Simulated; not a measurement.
**ReS2 (layers cut from the bulk crystal): the gap up the ladder of methods**

Which level of theory is worth its cost for the gap of ReS2 (layers cut from the bulk crystal)?

Main program and level: unnamed code; density functionals, hybrids and G0W0, plane waves, PAW.

### Step 1. The starting structure

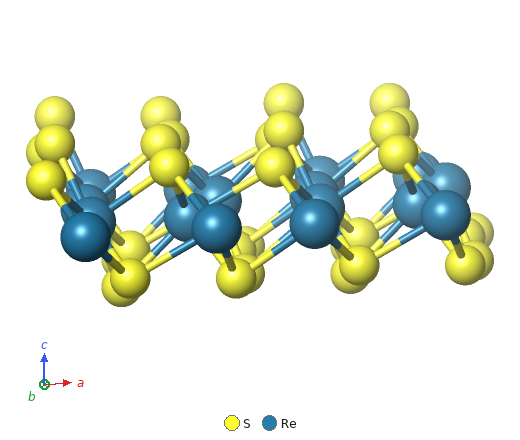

Start, viewed nearly edge on; sulfur yellow, rhenium blue. 2×2×1 cells are drawn.

The cell holds 12 atoms: 8 S and 4 Re. Its edges and angles: a = 6.358 Å, b = 6.460 Å, c = 30.200 Å, α = 90.0°, β = 90.0°, γ = 61.2°. It derives from ReS2. Vacuum lies along c.

The structure was relaxed with PBE-D3(BJ). At the settings of the band run the largest force is still 0.10 eV/Å. The runs that relaxed it are not among those shown. Spin-orbit coupling is left out unless a step names it. The Coulomb interaction is cut off across the vacuum.

### Step 2. PBE on the 3×3×1 mesh

Levels along a band path, at the cheap level, show where the edges lie and whether the meshes to come will hold them.

This step: DFT, PBE, plane waves, PAW; PAW set soft_1.

input.yaml

```yaml
crystal:
  lattice:
    - [6.357665358, -0.0033767566, 0.0]
    - [3.1190911668, 5.6574047747, 0.0]
    - [0.0, 0.0, 30.2]
  atoms:
    - { symbol: S, position: [0.3582683423, 0.7692635597, 0.4419683551] }
    - { symbol: S, position: [0.8957908131, 0.7245980455, 0.4478436951] }
    - { symbol: S, position: [0.8586218764, 0.263152861, 0.4549781109] }
    - { symbol: S, position: [0.395811389, 0.2329638561, 0.4604979268] }
    - { symbol: Re, position: [0.6518401096, 0.6405335474, 0.4982297783] }
    - { symbol: Re, position: [0.2240202838, 0.6145324422, 0.4995560248] }
    - { symbol: Re, position: [0.2011098174, 0.042763961, 0.5004439227] }
    - { symbol: Re, position: [0.7732895946, 0.0167629048, 0.5017704558] }
    - { symbol: S, position: [0.0293191229, 0.4243345861, 0.5395020861] }
    - { symbol: S, position: [0.5665070909, 0.3941453228, 0.5450222655] }
    - { symbol: S, position: [0.5293389274, 0.9327025765, 0.552156292] }
    - { symbol: S, position: [0.0668624227, 0.8880363369, 0.5580316449] }
  periodic: [true, true, false]
kpoints:
  mp_grid: { grid: [3, 3, 1] }
  band_path:
    path:
      - [0, 0, 0]
      - [0.5, 0, 0]
      - [0.6666666666667, 0.3333333333333, 0]
      - [0, 0, 0]
    npoints: 10
hamiltonian:
  xc: pbe
  pseudopotentials: { kind: paw, paw: { folder: soft_1 } }
scf:
  occupations: { method: fermi_dirac, width: 0.02 }
  n_extra_bands: 8
output:
  eigenvalues: true
  forces: true
  stress: true
  write_density: true
  write_potential: true
  elf: true
  volumetric_format: npy
```

The run is started by

```sh
dft run input.yaml --threads 3 --pin off --max-ram 92160MiB --backend cuda --events-out ev --progress --plain --runs-dir out --devices 1 --max-vram 13GiB
```

Numbers of over 12 decimals in the logs are rounded to 6 here.

Log:

```text
Warning: the atoms were moved onto the symmetric positions of the space group found under crystal.symmetry.tolerance 1.0e-5 (fractional; no operation is sought that the atoms, as they stand in a round, miss by more than twice it, and no atom is moved by as much as it), and the run uses the moved positions. Before a round's move an operation carried an atom to 1.45e-5 Å from where it should land, the largest such dist [...]
scf.n_extra_bands = 8 over 54 filled bands (N_el = 108.0): the run solves 62 bands
GPUs: using 1 of 1 available (devices: 1).
Engine: dft, x86_64-unknown-linux-gnu
Pseudopotentials: kind: paw
Pseudopotential: S, paw, valence charge 6, recommended cutoff 420 eV (normal), soft_1/S.paw
Pseudopotential: Re, paw, valence charge 15, recommended cutoff 420 eV (normal), soft_1/Re.paw
Functional definition: PBE
  parameter kappa = 0.804
  parameter beta = 0.066725
  exchange = pbe_x(kappa = kappa, mu = beta*pi^2/3)
  correlation = pbe_c(beta = beta)
device memory: the entry about to start is reckoned to put 7.2 GiB on a device that reports 36.4 GiB free (of which the cap on the GPU budget leaves the run 13.0 GiB)
GPU FFT provider: cuFFT
GPU libraries: cuBLAS 13.8.2, cuFFT 12.4.0, cuSOLVER 12.3.4
Crystal: 12 atoms, lattice volume = 1086.548 Å³
Basis set: ecut = 420 eV, 21233 PW (Γ), exchange–correlation on 90×90×432 points (8 copies of the dense FFT grid, shifted against one another)
Bands: 62, of which v1, the nominal top of the filled ones, is band 54 counted from 1 (53 counted from 0)
Symmetry: 2 space group operations
Space group: P-1 (ITA 2), of the structure as read, at distance tolerance 1.0e-4 Å
k-points: 5 of 9
Non-local potential: S, projectors of the file, l = 0: 2, l = 1: 2, l = 2: 1
Non-local potential: Re, projectors of the file, l = 0: 3, l = 1: 2, l = 2: 2, l = 3: 1
PAW form: soft (Blöchl's): semilocal exchange-correlation on the pseudo side does not see the compensation charge
PAW one-centre angular grid: S, 110 points (default); XC on 64 Gauss nodes
PAW one-centre angular grid: Re, 590 points (default); XC on 64 Gauss nodes
Initial density: superposition of atomic densities (neutral atoms: chi_scale 0, normalization atom)
Initial wavefunctions: pseudopotential atomic-orbital guess
GPU buffer pool allocated for 437400 grid points (all kernels)
GPU transforms: local potential and band sums: pruned to the plane-wave sphere, on 45×45×216
Functional: x = pbe(κ = 0.804, μ = 0.219515), c = pbe(β = 0.066725)
SCF iter   1: F=—  HF=-50701.990444 eV  |F-HF|=—  |Δ(HF+E_count)|=         —  Δρ=2.10e-2  dr2=4.71e0  ethr=3.10e-3  ⟨swp⟩=14.6  Hψ=2203  notcnv=0
preconditioner: auto → Resta (q_TF=auto, 1.857 Å⁻¹)  ε∞=2.6  [insulator: Δε(μ)=1.516 eV  Ē_g=7.861 eV  σ=0.020 eV  W_gap=1.00  n_scr=106 (ndim 8)  ℏωp=9.8 eV  f_vac=0.768  D(μ)=0.00/eV (n_scr^D=0)  ε∞_Penn≈2.6  vacuum switching on, ρ_ref=4.5e-3 e/Å³]
SCF iter   2: F=—  HF=-50700.800689 eV  |F-HF|=—  |Δ(HF+E_count)|=    1.19e0  Δρ=9.27e-3  dr2=1.18e0  ethr=3.10e-3  ⟨swp⟩=3.6  Hψ=788  notcnv=0  defer=11
SCF iter   3: F=—  HF=-50700.733183 eV  |F-HF|=—  |Δ(HF+E_count)|=   6.75e-2  Δρ=6.76e-3  dr2=8.10e-1  ethr=1.10e-3  ⟨swp⟩=4.6  Hψ=638  notcnv=0  defer=11
SCF iter   4: F=—  HF=-50700.634561 eV  |F-HF|=—  |Δ(HF+E_count)|=   9.86e-2  Δρ=2.33e-3  dr2=7.42e-2  ethr=7.50e-4  ⟨swp⟩=4.4  Hψ=724  notcnv=0  defer=11
SCF iter   5: F=—  HF=-50700.644129 eV  |F-HF|=—  |Δ(HF+E_count)|=   9.57e-3  Δρ=2.33e-3  dr2=1.55e-1  ethr=6.87e-5  ⟨swp⟩=5.4  Hψ=843  notcnv=0  defer=11
SCF iter   6: F=—  HF=-50700.627701 eV  |F-HF|=—  |Δ(HF+E_count)|=   1.64e-2  Δρ=3.02e-4  dr2=1.51e-3  ethr=6.87e-5  ⟨swp⟩=3.4  Hψ=513  notcnv=0  defer=11
SCF iter   7: F=—  HF=-50700.627202 eV  |F-HF|=—  |Δ(HF+E_count)|=   4.99e-4  Δρ=1.27e-4  dr2=2.01e-4  ethr=1.40e-6  ⟨swp⟩=4.0  Hψ=805  notcnv=0  defer=11
SCF iter   8: F=—  HF=-50700.627307 eV  |F-HF|=—  |Δ(HF+E_count)|=   1.05e-4  Δρ=5.01e-5  dr2=2.81e-5  ethr=1.87e-7  ⟨swp⟩=3.2  Hψ=715  notcnv=0  defer=11
SCF iter   9: F=—  HF=-50700.627646 eV  |F-HF|=—  |Δ(HF+E_count)|=   3.39e-4  Δρ=1.29e-5  dr2=2.52e-6  ethr=2.60e-8  ⟨swp⟩=3.2  Hψ=684  notcnv=0  defer=11
SCF iter  10: F=—  HF=-50700.627646 eV  |F-HF|=—  |Δ(HF+E_count)|=   6.68e-8  Δρ=3.38e-6  dr2=1.77e-7  ethr=2.34e-9  ⟨swp⟩=3.4  Hψ=761  notcnv=0  defer=11
SCF iter  11: F=-50700.627646 eV  HF=-50700.627646 eV  |F-HF|=7.49e-10  |Δ(HF+E_count)|=   7.07e-9  Δρ=1.09e-6  dr2=1.73e-8  ethr=9.26e-11  ⟨swp⟩=33.0  Hψ=4188  notcnv=0
SCF 1 converged in 11 iterations: F = -50700.627646 eV  dr2 = 1.73e-8
[...]
device memory: the entry about to start is reckoned to put 5.3 GiB on a device that reports 37.1 GiB free (of which the cap on the GPU budget leaves the run 13.0 GiB)
NSCF: frozen V_eff on 31 k-points
SCF converged after 11 iterations
Free energy (F): -50700.627646 eV
Harris-Foulkes:  -50700.627646 eV  (|F-HF|=7.49e-10)
Internal energy: -50700.627646 eV  (E = F + TS)
E sigma→0 (E₀):  -50700.627646 eV
Fermi energy:    -5.059534 eV
--- Per-component energies (eV) ---
  E_band       = -2670.135573
  E_kinetic    = 2939.516039
  E_local      = -189806.027069  (includes V_loc(G=0)·N_el)
  E_nonlocal   = 597.203679
  E_hartree    = 93051.101971
  E_xc         = -2136.671543
  E_vxc        = -1821.200883  (∫ρ·V_xc dr)
  E_paw        = -39686.110007  (= ΣΔE_a)
  E_vpaw       = -681.803593  (= ΣTr[D̂ρ^β])
  E_aug_tail   = 0.000216  (compensation charges beyond the density's cutoff)
  E_ewald      = 84340.359068
  E_smearing   = -0.000000  (= −TS)
  E_closure    = 0.000000  (closes the sum)
  Σ components = -50700.627646   (vs F -50700.627646, Δ=0.00e0)
--- Forces (eV/Å), atoms counted from 1 ---
  atom   1  S     -0.00709560     0.01302742    -0.10365551
  atom   2  S      0.00602914     0.00090204    -0.09840331
  atom   3  S     -0.00367296     0.00557942    -0.08299996
  atom   4  S      0.00273417    -0.00496759    -0.07017251
  atom   5  Re     0.00053062    -0.00995945    -0.01328009
  atom   6  Re     0.00394025     0.00026998    -0.00133581
  atom   7  Re    -0.00394025    -0.00026998     0.00133581
  atom   8  Re    -0.00053062     0.00995945     0.01328009
  atom   9  S     -0.00273417     0.00496759     0.07017251
  atom  10  S      0.00367296    -0.00557942     0.08299996
  atom  11  S     -0.00602914    -0.00090204     0.09840331
  atom  12  S      0.00709560    -0.01302742     0.10365551
  max |Σ_I F_I| component: 1.73e-18 eV/Å
--- 2D stress c σ (N/m, compression-positive) ---
        1.602069      -0.006004       0.000000
       -0.006004       1.603199       0.000000
        0.000000       0.000000       0.000000
  P = ½ c Tr σ = 1.6026 N/m
--- Band table (eV; the first three rows and the last of 5) ---
  k-point 0: bands = [... 50 lower, -6.2318, -6.2065, -6.0565, -5.7954, -4.3257, -3.7289, -3.6283, -3.4997, ... 4 higher]
  k-point 1: bands = [... 50 lower, -6.5603, -6.3438, -5.9790, -5.8577, -4.0896, -3.7249, -3.6326, -3.5540, ... 4 higher]
  k-point 2: bands = [... 50 lower, -6.4504, -6.3952, -6.3248, -5.8932, -4.0516, -3.7195, -3.6160, -3.5358, ... 4 higher]
  k-point 4: bands = [... 50 lower, -6.5768, -6.4013, -6.2458, -6.1252, -4.0629, -3.9645, -3.6947, -3.4952, ... 4 higher]
```

The job ended after 10 s (1 × NVIDIA H100 80GB HBM3 (shared by 6 runs) with 3 threads of AMD EPYC 7R13 (Zen 3), shared host; peak memory 1.3 GiB; 11 s of CPU time).

The column dr2 measures how far the density is from self-consistency, as an energy; F and HF (Harris–Foulkes) agree once it is small.

Numbers from this step:

* filled bands: 54
* gap: 1.450 eV
* valence top at: k = (0.133, 0.067, 0.000)
* conduction bottom at: Γ
* least direct gap: 1.470 eV
* cell height: 30.2 Å
* thickness between outer atoms: 3.505 Å
* ionisation potential (top face): 5.776 eV
* electron affinity (top face): 4.326 eV

The gap is indirect, with the least direct gap 0.020 eV higher.

### Step 3. PBE+SOC on the 6×6×1 mesh

The many-body steps leave out spin-orbit coupling, so its effect is taken from a two-component run, with twice the bands.

This step: DFT, PBE with spin-orbit coupling, plane waves, PAW; PAW set soft_1.

Edit input.yaml of step 2 so:

```diff
@@ -20,3 +20,3 @@
 kpoints:
-  mp_grid: { grid: [3, 3, 1] }
+  mp_grid: { grid: [6, 6, 1] }
   band_path:
@@ -30,6 +30,9 @@
   xc: pbe
-  pseudopotentials: { kind: paw, paw: { folder: soft_1 } }
+  pseudopotentials: { kind: paw_fr, paw: { folder: soft_1 } }
 scf:
-  occupations: { method: fermi_dirac, width: 0.02 }
-  n_extra_bands: 8
+  occupations: { method: fixed }
+  n_extra_bands: 16
+magnetization:
+  noncollinear: true
+  spin_orbit: true
 output:
@@ -38,5 +41 @@
   stress: true
-  write_density: true
-  write_potential: true
-  elf: true
-  volumetric_format: npy
```

Log:

```text
[...]
GPUs: using 1 of 1 available (devices: 1).
[...]
non-collinear run that drives no moment, with spin-orbit: no starting moment large enough to seed its density (crystal.atoms[].spin), no starting occupations that ask for one, no magnetisation constraint and no magnetic field, so the semilocal B_xc is pinned to zero
[...]
GPU FFT provider: cuFFT
GPU libraries: cuBLAS 13.8.2, cuFFT 12.4.0, cuSOLVER 12.3.4
Crystal: 12 atoms, lattice volume = 1086.548 Å³
Basis set: ecut = 420 eV, 21233 PW (Γ), exchange–correlation on 90×90×432 points (8 copies of the dense FFT grid, shifted against one another)
Bands: 124, of which v1, the nominal top of the filled ones, is band 108 counted from 1 (107 counted from 0)
Symmetry: 2 space group operations + 2 with time reversal
[...]
k-points: 20 of 36
[...]
atom   8  Re     0.02481115     0.00187094     0.02027879
  atom   9  S      0.00137505     0.00150480     0.05952333
  atom  10  S     -0.00304172    -0.00249998     0.08959493
  atom  11  S     -0.00306040     0.01153740     0.10693844
  atom  12  S     -0.00037124    -0.00706010     0.12468307
  max |Σ_I F_I| component: 2.78e-17 eV/Å
--- 2D stress c σ (N/m, compression-positive) ---
        1.645431      -0.014927       0.000000
       -0.014927       1.633523       0.000000
        0.000000       0.000000       0.000000
  P = ½ c Tr σ = 1.6395 N/m
--- Band table (eV; the first three rows and the last of 20) ---
  k-point 0: bands = [... 104 lower, -6.0157, -6.0157, -5.7133, -5.7133, -4.3647, -4.3647, -3.7817, -3.7817, ... 12 higher]
  k-point 1: bands = [... 104 lower, -5.9647, -5.9647, -5.7342, -5.7342, -4.2582, -4.2582, -3.7870, -3.7870, ... 12 higher]
  k-point 2: bands = [... 104 lower, -6.0255, -6.0255, -5.7372, -5.7372, -4.1232, -4.1232, -3.8100, -3.8100, ... 12 higher]
  k-point 19: bands = [... 104 lower, -6.2131, -6.2131, -6.0646, -6.0646, -4.0915, -4.0915, -3.8423, -3.8423, ... 12 higher]
[key lines of the parts left out:]
SCF converged after 11 iterations
Magnetization: |M| = 0.0000 μB,  M = (+0.0000, +0.0000, +0.0000) μB
Free energy (F): -50808.154820 eV
Fermi energy:    -5.713294 eV
```

The job ended after 25 s (1 × NVIDIA H100 80GB HBM3 (shared by 6 runs) with 3 threads; peak memory 4 GiB; 51 s of CPU time).

Numbers from this step:

```
filled bands                    : 108
gap                             : 1.345 eV
valence top at                  : k = (0.067, 0.033, 0.000)
conduction bottom at            : Γ
least direct gap                : 1.349 eV
cell height                     : 30.2 Å
thickness between outer atoms   : 3.505 Å
ionisation potential (top face) : 5.710 eV
electron affinity (top face)    : 4.365 eV
```

The gap stands −0.11 eV against PBE.

### Step 4. r2SCAN on the 6×6×1 mesh

The meta-GGA depends on the orbitals through the kinetic-energy density, which usually opens the gap somewhat.

This step: DFT, r2SCAN, plane waves, PAW; PAW set soft_1.

Edit input.yaml of step 3 so:

```diff
@@ -23,16 +23,13 @@
     path:
-      - [0, 0, 0]
-      - [0.5, 0, 0]
-      - [0.6666666666667, 0.3333333333333, 0]
-      - [0, 0, 0]
-    npoints: 10
+      - [0.0, 0.0, 0.0]
+      - [0.5, 0.0, 0.0]
+      - [0.6666666667, 0.3333333333, 0.0]
+      - [0.1333333333, 0.0666666667, 0.0]
+    npoints: 1
 hamiltonian:
-  xc: pbe
-  pseudopotentials: { kind: paw_fr, paw: { folder: soft_1 } }
+  xc: r2scan
+  pseudopotentials: { kind: paw, paw: { folder: soft_1 } }
 scf:
   occupations: { method: fixed }
-  n_extra_bands: 16
-magnetization:
-  noncollinear: true
-  spin_orbit: true
+  n_extra_bands: 8
 output:
```

Log:

```text
[...]
GPUs: using 1 of 1 available (devices: 1).
[...]
GPU FFT provider: cuFFT
GPU libraries: cuBLAS 13.8.2, cuFFT 12.4.0, cuSOLVER 12.3.4
Crystal: 12 atoms, lattice volume = 1086.548 Å³
Basis set: ecut = 500 eV, 27579 PW (Γ), exchange–correlation on 192×192×900 points (64 copies of the dense FFT grid, shifted against one another)
[...]
k-point 0: bands = [... 50 lower, -6.4970, -6.4501, -6.3253, -6.0204, -4.4326, -3.8221, -3.7378, -3.6048, ... 4 higher]
  k-point 1: bands = [... 50 lower, -6.7134, -6.6082, -6.1608, -6.0989, -4.3198, -3.8170, -3.7320, -3.4888, ... 4 higher]
  k-point 2: bands = [... 50 lower, -6.8268, -6.5877, -6.2215, -6.1063, -4.1771, -3.8310, -3.7215, -3.6252, ... 4 higher]
  k-point 19: bands = [... 50 lower, -6.6189, -6.5992, -6.5191, -6.3583, -4.1566, -3.9334, -3.8756, -3.6912, ... 4 higher]
[key lines of the parts left out:]
SCF converged after 11 iterations
Free energy (F): -50781.944116 eV
Fermi energy:    -6.009130 eV
P = ½ c Tr σ = 0.2292 N/m
```

Elapsed: 17 s, on 1 × NVIDIA H100 80GB HBM3 (shared by 6 runs) with 3 threads; peak memory 2.5 GiB; 20 s of CPU time.

This step gave:

```yaml
gap: 1.573 eV
valence_top_at: k = (0.133, 0.067, 0.000)
conduction_bottom_at: Γ
least_direct_gap: 1.588 eV
ionisation_potential_top_face: 6.005 eV
electron_affinity_top_face: 4.433 eV
```

The gap stands +0.12 eV against PBE.

### Step 5. HSE06 on the 3×3×1 mesh

HSE06 mixes in a quarter of exact exchange at short range. Exchange couples all pairs of k points, which makes a full band path dear, so levels are read on the mesh and at chosen points.

This step: DFT, HSE06, plane waves, PAW; PAW set soft_1.

Edit input.yaml of step 4 so:

```diff
@@ -20,3 +20,3 @@
 kpoints:
-  mp_grid: { grid: [6, 6, 1] }
+  mp_grid: { grid: [3, 3, 1] }
   band_path:
@@ -29,3 +29,3 @@
 hamiltonian:
-  xc: r2scan
+  xc: hse06
   pseudopotentials: { kind: paw, paw: { folder: soft_1 } }
@@ -34,5 +34,4 @@
   n_extra_bands: 8
+  convergence: { dr2_threshold: 1.0e-10 }
 output:
   eigenvalues: true
-  forces: true
-  stress: true
```

Log:

```text
[...]
GPUs: using 1 of 1 available (devices: 1).
[...]
davidson cushion auto → on  (no smearing: the cushion is to keep the highest requested band from converging to the state above it; pin scf.eigensolver.cushion to override)
[...]
GPU FFT provider: cuFFT
GPU libraries: cuBLAS 13.8.2, cuFFT 12.4.0, cuSOLVER 12.3.4
Crystal: 12 atoms, lattice volume = 1086.548 Å³
Basis set: ecut = 420 eV, 21233 PW (Γ)
[...]
k-point 0: bands = [... 50 lower, -6.8481, -6.7750, -6.6533, -6.3409, -4.2503, -3.5569, -3.4606, -3.3210, ... 4 higher]
  k-point 1: bands = [... 50 lower, -7.2036, -6.9589, -6.5656, -6.4284, -3.9698, -3.5830, -3.4508, -3.3349, ... 4 higher]
  k-point 2: bands = [... 50 lower, -7.0765, -7.0288, -6.9427, -6.4792, -3.9075, -3.5466, -3.4621, -3.3511, ... 4 higher]
  k-point 4: bands = [... 50 lower, -7.2359, -7.0116, -6.8683, -6.7454, -3.9491, -3.7927, -3.5189, -3.2766, ... 4 higher]
  the weakly bound empty levels are not read free of the cell's end (exact_exchange)
[key lines of the parts left out:]
Free energy (F): -50709.207874 eV
Fermi energy:    -6.340905 eV
```

Run time: 61 s. Hardware: 1 × NVIDIA H100 80GB HBM3 (shared by 6 runs) with 3 threads; peak memory 2.4 GiB.

This step gave:

```yaml
gap: 2.081 eV
valence_top_at: k = (0.133, 0.067, 0.000)
conduction_bottom_at: Γ
least_direct_gap: 2.091 eV
ionisation_potential_top_face: 6.331 eV
electron_affinity_top_face: 4.250 eV
```

The gap stands +0.63 eV against PBE.

### Step 6. PBE0 on the 3×3×1 mesh

PBE0 differs from HSE06 by long-range exchange, so the pair shows what that tail is worth.

This step: DFT, PBE0, plane waves, PAW; PAW set soft_1.

Edit input.yaml of step 5 so:

```diff
@@ -29,3 +29,3 @@
 hamiltonian:
-  xc: hse06
+  xc: pbe0
   pseudopotentials: { kind: paw, paw: { folder: soft_1 } }
@@ -34,3 +34,2 @@
   n_extra_bands: 8
-  convergence: { dr2_threshold: 1.0e-10 }
 output:
```

Log:

```text
[...]
GPUs: using 1 of 1 available (devices: 1).
[...]
GPU FFT provider: cuFFT
GPU libraries: cuBLAS 13.8.2, cuFFT 12.4.0, cuSOLVER 12.3.4
Crystal: 12 atoms, lattice volume = 1086.548 Å³
Basis set: ecut = 420 eV, 21233 PW (Γ)
Bands: 62, of which v1, the nominal top of the filled ones, is band 54 counted from 1 (53 counted from 0)
Symmetry: 2 space group operations
[...]
k-points: 5 of 9
[...]
k-point 0: bands = [... 50 lower, -7.2219, -7.1380, -7.0203, -6.6992, -3.9186, -3.2094, -3.1018, -2.9649, ... 4 higher]
  k-point 1: bands = [... 50 lower, -7.5814, -7.3348, -6.9342, -6.7922, -3.6267, -3.2327, -3.0911, -2.9757, ... 4 higher]
  k-point 2: bands = [... 50 lower, -7.4521, -7.4069, -7.3159, -6.8451, -3.5603, -3.1939, -3.1056, -2.9945, ... 4 higher]
  k-point 4: bands = [... 50 lower, -7.6165, -7.3844, -7.2436, -7.1196, -3.6028, -3.4379, -3.1648, -2.9172, ... 4 higher]
  the weakly bound empty levels are not read free of the cell's end (exact_exchange)
[key lines of the parts left out:]
Free energy (F): -50700.495461 eV
Fermi energy:    -6.699169 eV
```

The job ended after 58 s (1 × NVIDIA H100 80GB HBM3 (shared by 6 runs) with 3 threads; peak memory 2.4 GiB).

This step gave:

```
gap                             : 2.767 eV
valence top at                  : k = (0.133, 0.067, 0.000)
conduction bottom at            : Γ
least direct gap                : 2.781 eV
ionisation potential (top face) : 6.685 eV
electron affinity (top face)    : 3.919 eV
```

The gap stands +1.32 eV against PBE.

(Continued in part 2 of 2.)

[Paths, hosts, dates, memory and timing lines, banners, echoed tables and standing remarks are left out of the program output.]

[Logs are printed without paths, hosts, clocks, repeated set-up lines and the standing remarks that a program may print on its own settings, such as how far it seeks lower states.]

[Runs of the session that timed out or met a known fault of the program may be left out.]

[Cells called generated may have been cut or substituted from an entry of the Crystallography Open Database or the Materials Project.]

[Hosts, paths, dates, database ids (printed as entryN), source tags and the programs' standing remarks are cut or masked in the printed files.]
